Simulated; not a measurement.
Single-point calculation of AlNi

System: AlNi (2 atoms in the cell).
Method: DFT LDA, scalar-relativistic, plane waves, PAW, no spin polarisation.

The structure derives from a Materials Project entry. It belongs to a series of runs on one base structure; here: states by energy: transport at constant relaxation time. Figures and captions count atoms from 1; the log counts them from 0 in places.

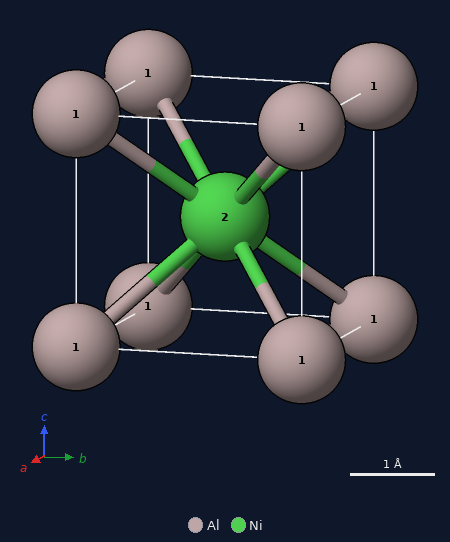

The input geometry (ball-and-stick view of the cell of the calculation, seen slightly off an axis; atoms are numbered from 1 in the order of the input).

Input
```yaml
crystal:
  lattice:
    - [2.0028655982, -2.0028644324, 0.0]
    - [2.0028655982, 2.0028644324, 0.0]
    - [0.0, 0.0, 2.8351334304]
  atoms:
    - { symbol: Al, position: [0.0, 0.0, 0.0] }
    - { symbol: Ni, position: [0.5, 0.5, 0.5] }
basis:
  ecutwfc: 420
kpoints:
  mp_grid: { grid: [16, 16, 14] }
hamiltonian:
  xc: lda
scf:
  occupations: { method: fermi_dirac, width: 0.15 }
output:
  eigenvalues: true
  states_by_energy: {}
checkpoint:
  read: start.run
  write: ck
  compress: false
  write_wavefunctions: false
  write_every: 100000
```

Machine: 1 thread of AMD EPYC (Zen 3), 189 GiB of memory available, shared host.

Command:
```bash
dft run input.yaml --threads 1 --pin off --max-ram 3072MiB --backend cpu --events-out ev --progress --plain --runs-dir out
```

What the program printed
```
Warning: crystal.lattice, of which some number shows no typed digit to judge by, misses the space group found at crystal.symmetry.tolerance 1.0e-5 by more than rounding, which is why this is a warning: the operation that it misses by the most changes a squared length by the fraction 1.16e-6, and from 1e-6 on that is taken for a strain and not for rounding. The run uses the lattice that is a stretch of the typed one, with no rotation, onto the one that keeps every operation to a double's rounding (on a very oblique basis the stretch itself rounds by more); the deck's lattice vector that moved farthest moved by 8.24e-7 Å. To run the lattice as typed, set crystal.symmetry.tolerance under 1.16e-6, the least fraction by which an operation that the lattice misses changes a squared length (the same key also sets how far an atom may lie from its image, so lowering it can lose operations that the atoms keep only within it), or set crystal.symmetry.detect: false (a key that needs symmetry detection or time reversal refuses this as the deck is read). crystal.lattice made exact, in Å and degrees: [[2.0028650153000847, -2.002865015300085, 0.0], [2.0028650153000847, 2.002865015300085, 0.0], [0.0, 0.0, 2.8351334304]]. Pasted over the deck's crystal.lattice, beside positions in fractional coordinates, it runs the same cell (given as lengths and angles, that cell in the form's own orientation, a rigid turn of the misfit's size from the one run here, for which a checkpoint.post_process_only pass over this run's state can be refused: where this run relaxes nothing, give such a pass this deck's own crystal.lattice, as typed; behind a relaxation, as crystal.lattice, the state's own cell, identity.cell in its checkpoint.json), and a matrix so pasted ends this notice, except on a very skew basis of the lattice, where the rounding of the pasted numbers themselves can read as a misfit: the cell is then moved again, and that move is told again. The lattice as run is in this notice's lattice.as_run_ang field (Run.prep()["deck_notices"] in Python, the deck_notice line of an events file, deck_notices of dft run --dry-run=json, or deck_notices in record.json in the deck's checkpoint.write directory).
Engine: dft, x86_64-unknown-linux-gnu
Pseudopotentials: kind: paw
Pseudopotential: Al, paw, valence charge 3, recommended cutoff 420 eV (normal), Al.paw
Pseudopotential: Ni, paw, valence charge 18, recommended cutoff 420 eV (normal), Ni.paw
Functional definition: SPW92
  exchange = slater_x
  correlation = pw_c
Crystal: 2 atoms, lattice volume = 22.746 Å³
Basis set: ecut = 420 eV, 461 PW (Γ)
Bands: 15, of which v1, the nominal top of the filled ones, is band 11 counted from 1 (10 counted from 0)
Symmetry: 16 space group operations
Space group: P4/mmm (ITA 123), of the structure as read, at distance tolerance 2.8e-5 Å
k-points: 360 of 3584
Non-local potential: Al, projectors of the file, l = 0: 2, l = 1: 2, l = 2: 1
Non-local potential: Ni, projectors of the file, l = 0: 3, l = 1: 2, l = 2: 3, l = 3: 1
PAW form: soft (Blöchl's): semilocal exchange-correlation on the pseudo side does not see the compensation charge
PAW frozen core: Al, regenerated for the run's functional, and the local potential with it (the file was generated under x = pbe(κ = 0.804, μ = 0.2195149727645171), c = pbe(β = 0.06672455060314922))
PAW frozen core: Ni, regenerated for the run's functional, and the local potential with it (the file was generated under x = pbe(κ = 0.804, μ = 0.2195149727645171), c = pbe(β = 0.06672455060314922))
PAW one-centre angular grid: Al, 110 points (default); XC on 64 Gauss nodes
PAW one-centre angular grid: Ni, 590 points (default); XC on 64 Gauss nodes
Initial density: read from a saved state, or passed on in memory by an earlier SCF of this step, an earlier step, the calling program or the single point that the run made first
Initial wavefunctions: pseudopotential atomic-orbital guess
Functional: x = slater, c = lda
iter 1 solved again at ethr=6.84e-9 eV; its pass at ethr=3.10e-3 eV (dr2=1.44e-6 eV) is discarded
SCF iter   1: F=—  HF=-6287.693132 eV  |F-HF|=—  |Δ(HF+E_count)|=         —  Δρ=2.03e-7  dr2=6.25e-12  ethr=6.84e-9  ⟨swp⟩=3.0  Hψ=41595  notcnv=0
eigensolver tolerance schedule: the retry pair's looser diagonalisation over-reported the residual by 229696.76 of it (diagonalisation noise at 1.03 of the residual, at the tolerance the schedule requests for it); recorded, not acted on — ethr = c·dr2/N_el stays at c = 1.0e-1
preconditioner: auto → none  [metal: Δε(μ)=0.014 eV  Ē_g=10.060 eV  σ=0.150 eV  W_gap=0.02  n_scr=6 (ndim 8)  ℏωp=28.1 eV  f_vac=0.000  D(μ)=0.79/eV (n_scr^D=6)]
iter 2 did not close the SCF: its close was put off for the readings that it lacked (scf_convergence_deferred on its scf_iter line)
SCF iter   2: F=-6287.693132 eV  HF=-6287.693132 eV  |F-HF|=1.82e-12  |Δ(HF+E_count)|=  3.74e-10  Δρ=1.71e-7  dr2=4.04e-12  ethr=1.00e-12  ⟨swp⟩=2.4  Hψ=9480  notcnv=0
iter 3 did not close the SCF: its close was put off for the readings that it lacked (scf_convergence_deferred on its scf_iter line)
SCF iter   3: F=-6287.693132 eV  HF=-6287.693132 eV  |F-HF|=9.09e-13  |Δ(HF+E_count)|=    0.00e0  Δρ=8.80e-8  dr2=1.13e-12  ethr=1.00e-12  ⟨swp⟩=1.0  Hψ=5400  notcnv=0
iter 4 did not close the SCF: its close was put off for the readings that it lacked (scf_convergence_deferred on its scf_iter line)
SCF iter   4: F=-6287.693132 eV  HF=-6287.693132 eV  |F-HF|=1.82e-12  |Δ(HF+E_count)|=  9.09e-13  Δρ=4.88e-8  dr2=3.62e-13  ethr=1.00e-12  ⟨swp⟩=1.0  Hψ=5400  notcnv=0
iter 5 did not close the SCF: its close was put off for the readings that it lacked (scf_convergence_deferred on its scf_iter line)
SCF iter   5: F=-6287.693132 eV  HF=-6287.693132 eV  |F-HF|=0.00e0  |Δ(HF+E_count)|=  9.09e-13  Δρ=3.52e-8  dr2=1.90e-13  ethr=1.00e-12  ⟨swp⟩=1.0  Hψ=5400  notcnv=0
SCF iter   6: F=-6287.693132 eV  HF=-6287.693132 eV  |F-HF|=0.00e0  |Δ(HF+E_count)|=    0.00e0  Δρ=1.78e-8  dr2=4.82e-14  ethr=1.00e-12  ⟨swp⟩=1.0  Hψ=12240  notcnv=0
SCF 1 converged in 6 iterations: F = -6287.693132 eV  dr2 = 4.82e-14
  greatest PAW one-centre occupation: 1.002 electrons in one spin orbital (limit 2), on the Ni atom at site 1 (counted from 0), in its partial waves of l = 1
```

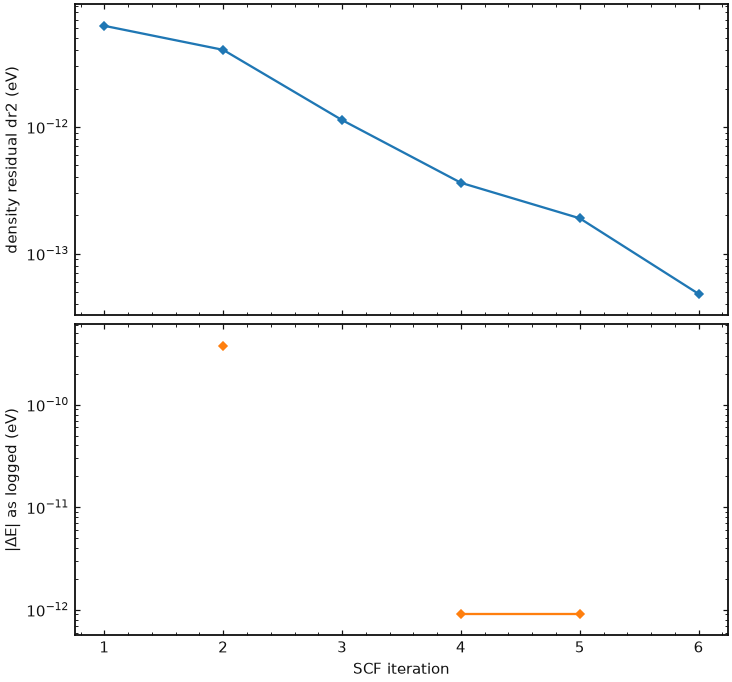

Convergence of the self-consistent field: density residual dr2 and size of the energy change against the SCF iteration. The residual falls at every step.

```
NSCF: frozen V_eff on 8 k-points
SCF converged after 6 iterations
Free energy (F): -6287.693132 eV
Harris-Foulkes:  -6287.693132 eV  (|F-HF|=0.00e0)
Internal energy: -6287.633480 eV  (E = F + TS)
E sigma→0 (E₀):  -6287.663306 eV
Entropy (-TS):   -0.059651 eV (-29.826 meV/atom)
Fermi energy:    14.540710 eV
--- Per-component energies (eV) ---
  E_band       = -324.420711
  E_kinetic    = 313.832548
  E_local      = -4380.222612  (includes V_loc(G=0)·N_el)
  E_nonlocal   = 651.221336
  E_hartree    = 1883.955618
  E_xc         = -126.579316
  E_vxc        = -142.236213  (∫ρ·V_xc dr)
  E_paw        = -2009.380717  (= ΣΔE_a)
  E_vpaw       = -534.927444  (= ΣTr[D̂ρ^β])
  E_aug_tail   = 0.000419  (compensation charges beyond the density's cutoff)
  E_ewald      = -2620.950593
  E_core_change = 0.489837  (= ΣΔE_core)
  E_smearing   = -0.059651  (= −TS)
  E_closure    = 0.000000  (closes the sum)
  Σ components = -6287.693132   (vs F -6287.693132, Δ=0.00e0)
--- Band table (eV; the first three rows and the last of 360) ---
  k-point 0: bands = ["-88.1024", "-48.9339", "-48.9339", "-48.9334", "3.0359", "11.0117", "11.0118", "12.8487", "12.8487", "12.8511", "20.1626", "20.1971", "20.1971", "22.8516", "22.8587"]
  k-point 1: bands = ["-88.1023", "-48.9348", "-48.9337", "-48.9337", "3.1331", "11.0065", "11.0353", "12.8049", "12.8049", "12.8559", "19.1729", "20.3251", "20.3251", "22.8595", "23.7497"]
  k-point 2: bands = ["-88.1020", "-48.9388", "-48.9334", "-48.9334", "3.4233", "10.9670", "11.1021", "12.6867", "12.6867", "12.8694", "17.5467", "20.6964", "20.6964", "22.8619", "25.0608"]
  k-point 359: bands = ["-88.0967", "-48.9578", "-48.9578", "-48.9569", "10.1525", "10.1530", "10.1530", "13.4495", "13.4512", "16.4677", "16.4694", "16.4694", "18.5525", "19.2361", "19.2361"]
```

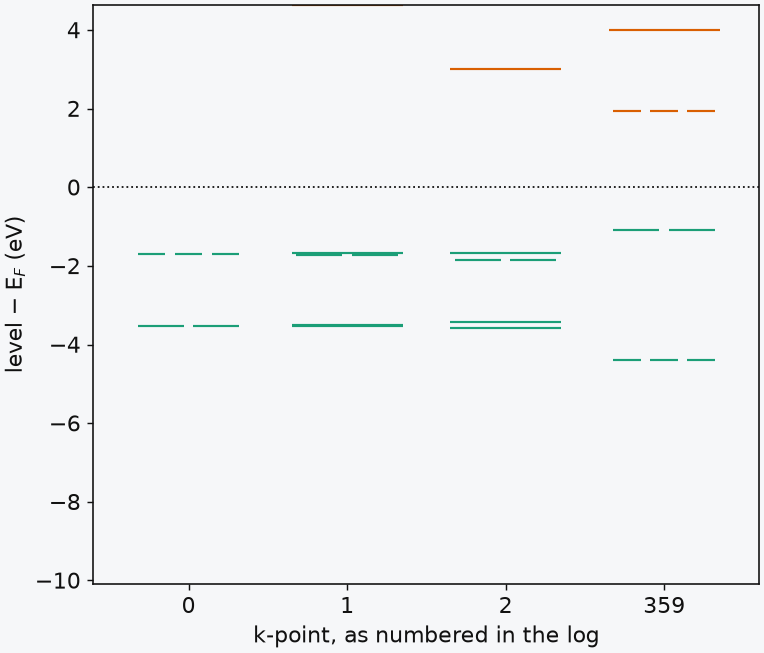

Kohn–Sham levels near the Fermi level (dotted) at the few k-points that the log prints; levels within 0.02 eV of each other stand side by side. The system is metallic on the full mesh.

Key numbers

| quantity | value |
| --- | --- |
| outcome | converged |
| space group (tolerance 0.01 Å) | Pm-3m (221) |
| electrons treated | 21 |
| free energy | −6287.6931 eV |
| Fermi energy | 14.541 eV |
| gap on the k-point mesh | none (metallic) |
| wall time | 96 s |
| peak memory | 0.67 GiB |

Remarks

Results for this metal are sensitive to the k-point mesh. Warnings of the run: the structure was made exactly symmetric. The run has no spin polarisation, so a magnetic state may lie lower.
